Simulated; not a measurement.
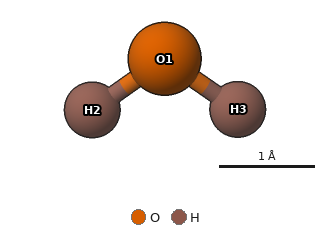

Figure 1. The structure as given in the input (ball-and-stick view, seen at a tilt; atoms are numbered from 1 in the order of the input). Bond lengths as drawn: H–O 0.96 Å.

**H$_{2}$O: geometry relaxation**

H$_{2}$O, computed with RKS PBE0-D4/def2-TZVP.

Figures and captions count atoms from 1; the log counts them from 0 in places.

Input:
```yaml
crystal:
  periodic: [false, false, false]
  atoms:
    - {symbol: O, position_ang: [2.125731, 0.186467, 0.018864]}
    - {symbol: H, position_ang: [2.648008, 0.372445, -0.764399]}
    - {symbol: H, position_ang: [1.678471, 1.013950, 0.232312]}
basis:
  gaussian: {orbitals: def2-TZVP}
hamiltonian: {xc: pbe0, dispersion: d4}
relax: {f_tol: 0.005, max_steps: 200}
```

Machine: 8 threads of Intel Xeon, 31 GiB of memory available, shared host.

Command:
```bash
dft run in.yaml --threads 8 --pin off --events-out ev --progress --plain --max-ram 19148MiB
```

Output:
```
Functional definition: PBE0
  name "PBE0"
  cite "Adamo & Barone, J. Chem. Phys. 110, 6158 (1999) doi:10.1063/1.478522"
  cite "Perdew, Burke & Ernzerhof, Phys. Rev. Lett. 77, 3865 (1996) doi:10.1103/PhysRevLett.77.3865"
  parent pbe
  parameter a = 0.25
  parameter kappa = 0.804
  parameter beta = 0.06672455060314922
  exchange = (1 - a)*pbe_x(kappa = kappa, mu = beta*pi^2/3) + a*exact_x
  correlation = pbe_c(beta = beta)
239 factors; their error is unknown
mean field evaluation 1: about -2074.4232 eV, gradient 5.0e1 eV
mean field evaluation 2: about -2069.5955 eV, gradient 7.3e1 eV
mean field evaluation 4: about -2078.3286 eV, gradient 1.7e-1 eV
mean field evaluation 8: about -2078.3322 eV, gradient 2.6e-1 eV
mean field -2078.33225492 eV, -76.3773016242 hartree, gradient 1.4e-5 eV, S^2 0.000000; 0 other end points of the search recorded, 0 dependent functions left out
the calculation of the forces begins
reference -2078.33226897 eV, -76.3773021403 hartree; 5, 5 occupied and 38, 38 virtual orbitals, 239 factors
relax step   1: F+E_penalty+E_count = -2078.33651588 eV  Δ(F+E_penalty+E_count) = +0.000e0 eV  max|allowed force component| = 2.150e-1 eV/Å  Δτ_max = 0.0000 Å  (22 SCF iters, accepted)
these checks for a lower state are left out or cut short: starts, cluster_reference, orbital_swaps, neighbouring_geometries, increment
239 factors; their error is unknown
mean field evaluation 16: about -2078.3292 eV, gradient 3.9e-1 eV
mean field -2078.33302543 eV, -76.3773299397 hartree, gradient 1.2e-5 eV, S^2 0.000000; 0 other end points of the search recorded, 0 dependent functions left out
the calculation of the forces begins
reference -2078.33303943 eV, -76.3773304545 hartree; 5, 5 occupied and 38, 38 virtual orbitals, 239 factors
relax step   2: F+E_penalty+E_count = -2078.33728138 eV  Δ(F+E_penalty+E_count) = -7.655e-4 eV  max|allowed force component| = 4.014e-2 eV/Å  Δτ_max = 0.0035 Å  (27 SCF iters, accepted)
these checks for a lower state are left out or cut short: starts, cluster_reference, orbital_swaps, neighbouring_geometries, increment
239 factors; their error is unknown
mean field -2078.33307437 eV, -76.3773317385 hartree, gradient 1.2e-5 eV, S^2 0.000000; 0 other end points of the search recorded, 0 dependent functions left out
the calculation of the forces begins
reference -2078.33308837 eV, -76.3773322529 hartree; 5, 5 occupied and 38, 38 virtual orbitals, 239 factors
relax step   3: F+E_penalty+E_count = -2078.33732950 eV  Δ(F+E_penalty+E_count) = -4.812e-5 eV  max|allowed force component| = 1.132e-2 eV/Å  Δτ_max = 0.0012 Å  (27 SCF iters, accepted)
these checks for a lower state are left out or cut short: starts, cluster_reference, orbital_swaps, neighbouring_geometries, increment
239 factors; their error is unknown
mean field evaluation 32: about -2078.3295 eV, gradient 2.5e-1 eV
mean field -2078.33307677 eV, -76.3773318265 hartree, gradient 1.2e-5 eV, S^2 0.000000; 0 other end points of the search recorded, 0 dependent functions left out
the calculation of the forces begins
reference -2078.33309077 eV, -76.3773323411 hartree; 5, 5 occupied and 38, 38 virtual orbitals, 239 factors
relax step   4: F+E_penalty+E_count = -2078.33733262 eV  Δ(F+E_penalty+E_count) = -3.118e-6 eV  max|allowed force component| = 4.079e-4 eV/Å  Δτ_max = 0.0004 Å  (27 SCF iters, accepted)
```

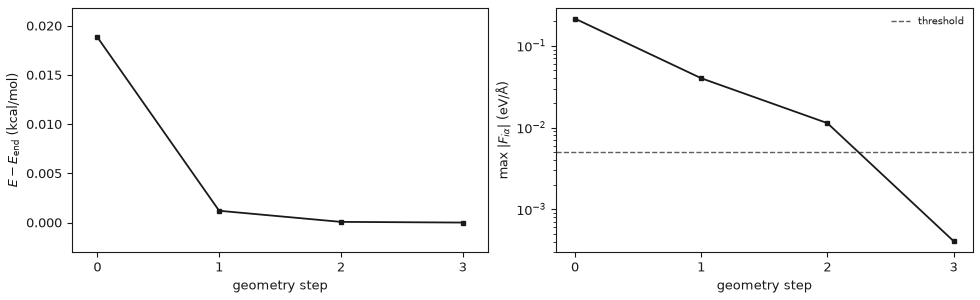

Figure 2. Progress of the relaxation, step by step (the first geometry is step 0 here and step 1 in the log). The atom that moves furthest after the best rigid fit is H3 (0.005 Å). By element the largest moves are H 0.005 Å, O 0.002 Å. The energy falls by 0.02 kcal/mol in 3 geometry steps. The largest force component goes from 0.22 to 0.00041 eV/Å. (Atoms are counted from 1 in the order of the input.)

```
239 factors; their error is unknown
mean field -2078.33307677 eV, -76.3773318265 hartree, gradient 1.2e-5 eV, S^2 0.000000; 1 other end points of the search recorded, 0 dependent functions left out
the calculation of the forces begins
reference -2078.33309077 eV, -76.3773323411 hartree; 5, 5 occupied and 38, 38 virtual orbitals, 239 factors
Total energy: -2078.33734663 eV, -76.3774887409 hartree
Atom 0 at     2.124580     0.186448     0.020409 Å, force     0.000110     0.000408    -0.000336 eV/Å
Atom 1 at     2.646023     0.374749    -0.762818 Å, force    -0.000053    -0.000247     0.000185 eV/Å
Atom 2 at     1.681607     1.011666     0.229186 Å, force    -0.000057    -0.000161     0.000151 eV/Å
Dipole moment:     0.028933     0.373707    -0.211812 e Å
```

Trajectory as extended XYZ (Å, eV, eV/Å), 4 frames, from step=1 to step=4:
```
3
Properties=species:S:1:pos:R:3:forces:R:3 step=1 energy=-2078.33652
O     2.1257    0.1865    0.0189   -0.1242   0.1790   0.0828
H     2.6480    0.3724   -0.7644   -0.0191   0.0360   0.0088
H     1.6785    1.0139    0.2323    0.1433  -0.2150  -0.0916
3
Properties=species:S:1:pos:R:3:forces:R:3 step=2 energy=-2078.33728
O     2.1249    0.1869    0.0198   -0.0278   0.0247   0.0256
H     2.6467    0.3739   -0.7633   -0.0046   0.0154  -0.0010
H     1.6807    1.0121    0.2303    0.0324  -0.0401  -0.0246
3
Properties=species:S:1:pos:R:3:forces:R:3 step=3 energy=-2078.33733
O     2.1246    0.1868    0.0202    0.0009  -0.0113   0.0041
H     2.6462    0.3745   -0.7629   -0.0007   0.0049  -0.0013
H     1.6814    1.0116    0.2294   -0.0002   0.0064  -0.0028
3
Properties=species:S:1:pos:R:3:forces:R:3 step=4 energy=-2078.33733
O     2.1246    0.1864    0.0204    0.0001   0.0004  -0.0003
H     2.6460    0.3747   -0.7628   -0.0001  -0.0002   0.0002
H     1.6816    1.0117    0.2292   -0.0001  -0.0002   0.0002
```

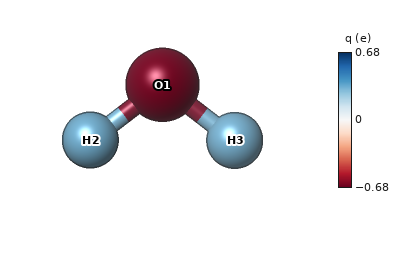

Figure 3. Mulliken charges, as the colour of each atom (ball-and-stick view, seen on its broad side; atoms are numbered from 1 in the order of the input; Mulliken charges depend strongly on the basis). By element: O −0.65 and H +0.32 e.

Key numbers:

| quantity | value |
| --- | --- |
| outcome | converged |
| total energy | −2078.3373 eV |
| mean-field energy | −2078.3331 eV |
| dispersion energy | −0.0043 eV |
| SCF solution under orbital rotations | stable |
| largest force (length of the vector) at the end | 0.001 eV/Å |
| dipole moment | 2.07 D |
| peak memory | 0.49 GiB |

The PBE0-D4/def2-TZVP relaxation behind this (3 atoms in its input) needed 0.3 s of wall time on 8 threads of Intel Xeon 6975P-C. The machine was shared, so the time is rough. The program was a development build.
